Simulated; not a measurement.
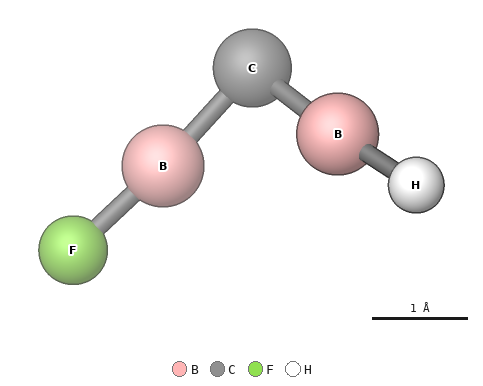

Figure 1. The starting structure (ball-and-stick view, seen at an oblique angle). Bond lengths as drawn: B–C 1.38 to 1.40 Å, B–F 1.30 Å and B–H 1.20 Å.

# Geometry relaxation of CHB₂F

System: CHB₂F.
Method: RKS PBE0-D4/def2-TZVP.

Figures and captions count atoms from 1; the log counts them from 0 in places.

The input:
```yaml
crystal:
  periodic: [false, false, false]
  atoms:
    - {symbol: B, position_ang: [0.203592, -0.271538, 0.989211]}
    - {symbol: C, position_ang: [0.016222, -0.400271, -0.376631]}
    - {symbol: B, position_ang: [0.264892, -1.773067, -0.373075]}
    - {symbol: F, position_ang: [0.477162, -3.048666, -0.491638]}
    - {symbol: H, position_ang: [0.349948, -0.079640, 2.163132]}
basis:
  gaussian: {orbitals: def2-TZVP}
hamiltonian: {xc: pbe0, dispersion: d4}
relax: {f_tol: 0.005, max_steps: 200}
```

Hardware: 2 threads of Arm Neoverse V1, 23 GiB of memory available, shared host.

Run as:
```bash
dft run in.yaml --threads 2 --pin off --events-out ev --progress --plain --max-ram 4352MiB
```

Log:
```
Functional definition: PBE0
  name "PBE0"
  cite "Adamo & Barone, J. Chem. Phys. 110, 6158 (1999) doi:10.1063/1.478522"
  cite "Perdew, Burke & Ernzerhof, Phys. Rev. Lett. 77, 3865 (1996) doi:10.1103/PhysRevLett.77.3865"
  parent pbe
  parameter a = 0.25
  parameter kappa = 0.804
  parameter beta = 0.06672455060314922
  exchange = (1 - a)*pbe_x(kappa = kappa, mu = beta*pi^2/3) + a*exact_x
  correlation = pbe_c(beta = beta)
718 factors; their error is unknown
mean field evaluation 1: about -5110.2651 eV, gradient 5.7e1 eV
mean field evaluation 2: about -5098.4193 eV, gradient 7.7e1 eV
mean field evaluation 4: about -5117.5461 eV, gradient 5.9e0 eV
mean field evaluation 8: about -5117.6100 eV, gradient 2.1e-1 eV
mean field evaluation 16: about -5117.6101 eV, gradient 3.1e-5 eV
mean field -5117.61007380 eV, -188.0687013714 hartree, gradient 3.1e-5 eV, S^2 0.000000; 0 other end points of the search recorded, 0 dependent functions left out
the calculation of the forces begins
reference -5117.61010300 eV, -188.0687024445 hartree; 13, 13 occupied and 117, 117 virtual orbitals, 718 factors
relax step   1: F+E_penalty+E_count = -5117.67328752 eV  Δ(F+E_penalty+E_count) = +0.000e0 eV  max|allowed force component| = 8.527e-1 eV/Å  Δτ_max = 0.0000 Å  (28 SCF iters, accepted)
these checks for a lower state are left out or cut short: starts, cluster_reference, orbital_swaps, neighbouring_geometries, increment
718 factors; their error is unknown
mean field -5117.63466480 eV, -188.0696050742 hartree, gradient 1.3e-5 eV, S^2 0.000000; 0 other end points of the search recorded, 0 dependent functions left out
the calculation of the forces begins
reference -5117.63469396 eV, -188.0696061455 hartree; 13, 13 occupied and 117, 117 virtual orbitals, 718 factors
relax step   2: F+E_penalty+E_count = -5117.69734437 eV  Δ(F+E_penalty+E_count) = -2.406e-2 eV  max|allowed force component| = 3.227e-1 eV/Å  Δτ_max = 0.0172 Å  (34 SCF iters, accepted)
these checks for a lower state are left out or cut short: starts, cluster_reference, orbital_swaps, neighbouring_geometries, increment
718 factors; their error is unknown
mean field evaluation 32: about -5117.6380 eV, gradient 1.3e-5 eV
mean field -5117.63801166 eV, -188.0697280690 hartree, gradient 1.3e-5 eV, S^2 0.000000; 0 other end points of the search recorded, 0 dependent functions left out
the calculation of the forces begins
reference -5117.63804080 eV, -188.0697291397 hartree; 13, 13 occupied and 117, 117 virtual orbitals, 718 factors
relax step   3: F+E_penalty+E_count = -5117.70063837 eV  Δ(F+E_penalty+E_count) = -3.294e-3 eV  max|allowed force component| = 6.271e-2 eV/Å  Δτ_max = 0.0102 Å  (34 SCF iters, accepted)
these checks for a lower state are left out or cut short: starts, cluster_reference, orbital_swaps, neighbouring_geometries, increment
718 factors; their error is unknown
mean field -5117.63796476 eV, -188.0697263454 hartree, gradient 1.3e-5 eV, S^2 0.000000; 0 other end points of the search recorded, 0 dependent functions left out
the calculation of the forces begins
reference -5117.63799390 eV, -188.0697274161 hartree; 13, 13 occupied and 117, 117 virtual orbitals, 718 factors
relax step   4: F+E_penalty+E_count = -5117.70080540 eV  Δ(F+E_penalty+E_count) = -1.670e-4 eV  max|allowed force component| = 1.752e-1 eV/Å  Δτ_max = 0.0037 Å  (34 SCF iters, accepted)
these checks for a lower state are left out or cut short: starts, cluster_reference, orbital_swaps, neighbouring_geometries, increment
718 factors; their error is unknown
mean field -5117.63819828 eV, -188.0697349269 hartree, gradient 1.3e-5 eV, S^2 0.000000; 0 other end points of the search recorded, 0 dependent functions left out
the calculation of the forces begins
reference -5117.63822744 eV, -188.0697359987 hartree; 13, 13 occupied and 117, 117 virtual orbitals, 718 factors
relax step   5: F+E_penalty+E_count = -5117.70208227 eV  Δ(F+E_penalty+E_count) = -1.277e-3 eV  max|allowed force component| = 2.569e-2 eV/Å  Δτ_max = 0.0189 Å  (32 SCF iters, accepted)
these checks for a lower state are left out or cut short: starts, cluster_reference, orbital_swaps, neighbouring_geometries, increment
718 factors; their error is unknown
mean field -5117.63781622 eV, -188.0697208864 hartree, gradient 1.3e-5 eV, S^2 0.000000; 0 other end points of the search recorded, 0 dependent functions left out
the calculation of the forces begins
reference -5117.63784542 eV, -188.0697219596 hartree; 13, 13 occupied and 117, 117 virtual orbitals, 718 factors
relax step   6: F+E_penalty+E_count = -5117.70247500 eV  Δ(F+E_penalty+E_count) = -3.927e-4 eV  max|allowed force component| = 3.116e-2 eV/Å  Δτ_max = 0.0196 Å  (32 SCF iters, accepted)
these checks for a lower state are left out or cut short: starts, cluster_reference, orbital_swaps, neighbouring_geometries, increment
718 factors; their error is unknown
mean field evaluation 64: about -5117.6377 eV, gradient 1.3e-5 eV
mean field -5117.63772981 eV, -188.0697177111 hartree, gradient 1.3e-5 eV, S^2 0.000000; 0 other end points of the search recorded, 0 dependent functions left out
the calculation of the forces begins
reference -5117.63775902 eV, -188.0697187847 hartree; 13, 13 occupied and 117, 117 virtual orbitals, 718 factors
relax step   7: F+E_penalty+E_count = -5117.70250629 eV  Δ(F+E_penalty+E_count) = -3.129e-5 eV  max|allowed force component| = 9.716e-3 eV/Å  Δτ_max = 0.0054 Å  (34 SCF iters, accepted)
these checks for a lower state are left out or cut short: starts, cluster_reference, orbital_swaps, neighbouring_geometries, increment
718 factors; their error is unknown
mean field -5117.63770873 eV, -188.0697169364 hartree, gradient 6.8e-5 eV, S^2 0.000000; 0 other end points of the search recorded, 0 dependent functions left out
the calculation of the forces begins
reference -5117.63773794 eV, -188.0697180100 hartree; 13, 13 occupied and 117, 117 virtual orbitals, 718 factors
relax step   8: F+E_penalty+E_count = -5117.70250724 eV  Δ(F+E_penalty+E_count) = -9.515e-7 eV  max|allowed force component| = 6.485e-4 eV/Å  Δτ_max = 0.0004 Å  (22 SCF iters, accepted)
```

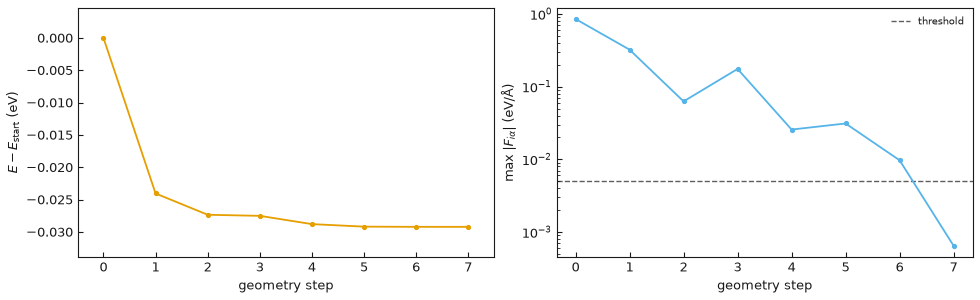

Figure 2. Progress of the relaxation, step by step (the first geometry is step 0 here and step 1 in the log).

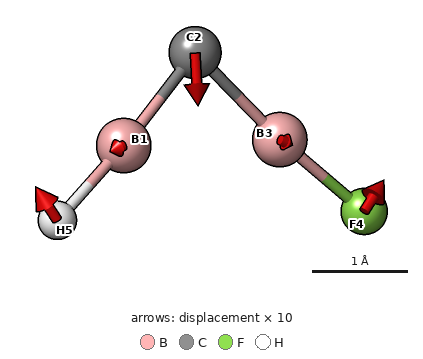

Figure 3. The starting structure with the displacements as red arrows, magnified 10 times (ball-and-stick view, seen at a tilt). The two geometries are laid on each other by the best rigid fit. The largest move after the best rigid fit is that of C2, 0.058 Å. By element the largest moves are C 0.058 Å, H 0.045 Å, F 0.044 Å, B 0.020 Å. Distances before and after: B1–H5 1.198 → 1.177 Å, B1–C2 1.385 → 1.364 Å, C2–B3 1.395 → 1.375 Å, B3–F4 1.299 → 1.284 Å. Among the angles that change: B1–C2–B3 93.7° → 97.9°. The energy falls by 0.029 eV in 7 geometry steps. The largest force component goes from 0.85 to 0.00065 eV/Å. (Atoms are counted from 1 in the order of the input.)

```
718 factors; their error is unknown
mean field -5117.63770873 eV, -188.0697169364 hartree, gradient 6.8e-5 eV, S^2 0.000000; 1 other end points of the search recorded, 0 dependent functions left out
the calculation of the forces begins
reference -5117.63773794 eV, -188.0697180100 hartree; 13, 13 occupied and 117, 117 virtual orbitals, 718 factors
Total energy: -5117.70253646 eV, -188.0720993115 hartree
Atom 0 at     0.204411    -0.261071     1.006789 Å, force     0.000105    -0.000362     0.000257 eV/Å
Atom 1 at     0.029374    -0.436912    -0.334294 Å, force     0.000010    -0.000037     0.000022 eV/Å
Atom 2 at     0.266980    -1.790207    -0.379624 Å, force    -0.000069    -0.000174    -0.000648 eV/Å
Atom 3 at     0.470414    -3.048771    -0.535521 Å, force    -0.000008     0.000337     0.000341 eV/Å
Atom 4 at     0.340638    -0.036220     2.153649 Å, force    -0.000038     0.000236     0.000028 eV/Å
Dipole moment:     0.076128    -0.181518     0.280899 e Å
```

Trajectory as extended XYZ (Å, eV, eV/Å), 8 frames, from step=1 to step=8:
```
5
Properties=species:S:1:pos:R:3:forces:R:3 step=1 energy=-5117.67329
B     0.2036   -0.2715    0.9892   -0.0494  -0.0154  -0.3383
C     0.0162   -0.4003   -0.3766    0.2642  -0.7341   0.8527
B     0.2649   -1.7731   -0.3731   -0.0294   0.1401  -0.0265
F     0.4772   -3.0487   -0.4916   -0.1169   0.6782   0.0369
H     0.3499   -0.0796    2.1631   -0.0685  -0.0687  -0.5248
5
Properties=species:S:1:pos:R:3:forces:R:3 step=2 energy=-5117.69734
B     0.2045   -0.2766    0.9890   -0.0299   0.0382  -0.1493
C     0.0198   -0.4093   -0.3640    0.1003  -0.2797   0.3227
B     0.2653   -1.7702   -0.3668   -0.0104   0.0119  -0.0537
F     0.4748   -3.0370   -0.4933   -0.0430   0.2534   0.0184
H     0.3474   -0.0802    2.1461   -0.0170  -0.0237  -0.1381
5
Properties=species:S:1:pos:R:3:forces:R:3 step=3 energy=-5117.70064
B     0.2046   -0.2772    0.9893   -0.0084   0.0627   0.0188
C     0.0221   -0.4158   -0.3565    0.0095  -0.0279   0.0291
B     0.2657   -1.7705   -0.3651   -0.0036  -0.0294  -0.0581
F     0.4734   -3.0320   -0.4968    0.0008  -0.0021   0.0027
H     0.3460   -0.0777    2.1401    0.0017  -0.0033   0.0075
5
Properties=species:S:1:pos:R:3:forces:R:3 step=4 energy=-5117.70081
B     0.2038   -0.2737    0.9883    0.0170   0.0556   0.1752
C     0.0226   -0.4174   -0.3550   -0.0147   0.0173  -0.0749
B     0.2652   -1.7707   -0.3681    0.0138  -0.1084  -0.0378
F     0.4736   -3.0332   -0.4964   -0.0073   0.0363  -0.0047
H     0.3465   -0.0782    2.1422   -0.0088  -0.0007  -0.0578
5
Properties=species:S:1:pos:R:3:forces:R:3 step=5 energy=-5117.70208
B     0.2039   -0.2663    0.9973   -0.0001   0.0006   0.0002
C     0.0257   -0.4265   -0.3461   -0.0004   0.0197   0.0203
B     0.2660   -1.7801   -0.3744    0.0006  -0.0061  -0.0033
F     0.4723   -3.0400   -0.5133    0.0028  -0.0257  -0.0121
H     0.3440   -0.0603    2.1475   -0.0029   0.0116  -0.0052
5
Properties=species:S:1:pos:R:3:forces:R:3 step=6 energy=-5117.70248
B     0.2043   -0.2617    1.0051   -0.0018  -0.0078  -0.0210
C     0.0286   -0.4344   -0.3366    0.0058  -0.0258   0.0073
B     0.2667   -1.7884   -0.3790   -0.0047   0.0312   0.0061
F     0.4709   -3.0473   -0.5307    0.0000  -0.0042  -0.0047
H     0.3414   -0.0415    2.1522    0.0007   0.0066   0.0124
5
Properties=species:S:1:pos:R:3:forces:R:3 step=7 energy=-5117.70251
B     0.2045   -0.2614    1.0067   -0.0005   0.0024  -0.0002
C     0.0293   -0.4368   -0.3344   -0.0006   0.0046   0.0015
B     0.2670   -1.7900   -0.3796    0.0015  -0.0097  -0.0014
F     0.4704   -3.0487   -0.5353   -0.0006   0.0039   0.0006
H     0.3406   -0.0363    2.1536    0.0001  -0.0011  -0.0005
5
Properties=species:S:1:pos:R:3:forces:R:3 step=8 energy=-5117.70251
B     0.2044   -0.2611    1.0068    0.0001  -0.0004   0.0003
C     0.0294   -0.4369   -0.3343    0.0000   0.0000   0.0000
B     0.2670   -1.7902   -0.3796   -0.0001  -0.0002  -0.0006
F     0.4704   -3.0488   -0.5355    0.0000   0.0003   0.0003
H     0.3406   -0.0362    2.1536    0.0000   0.0002   0.0000
```

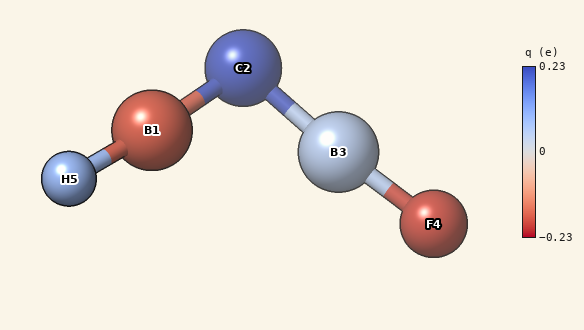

Figure 4. Mulliken charges, as the colour of each atom (ball-and-stick view, seen at a tilt; atoms are numbered from 1 in the order of the input). By element: B −0.17 to +0.05, C +0.22, F −0.19 and H +0.09 e.

Summary:

| quantity | value |
| --- | --- |
| outcome | converged |
| total energy | −5117.7025 eV |
| mean-field energy | −5117.6377 eV |
| dispersion energy | −0.0648 eV |
| SCF solution under orbital rotations | stable |
| largest force (length of the vector) at the end | 0.001 eV/Å |
| dipole moment | 1.65 D |
| wall time | 14 s (CPU time 26 s) |
| peak memory | 0.19 GiB |
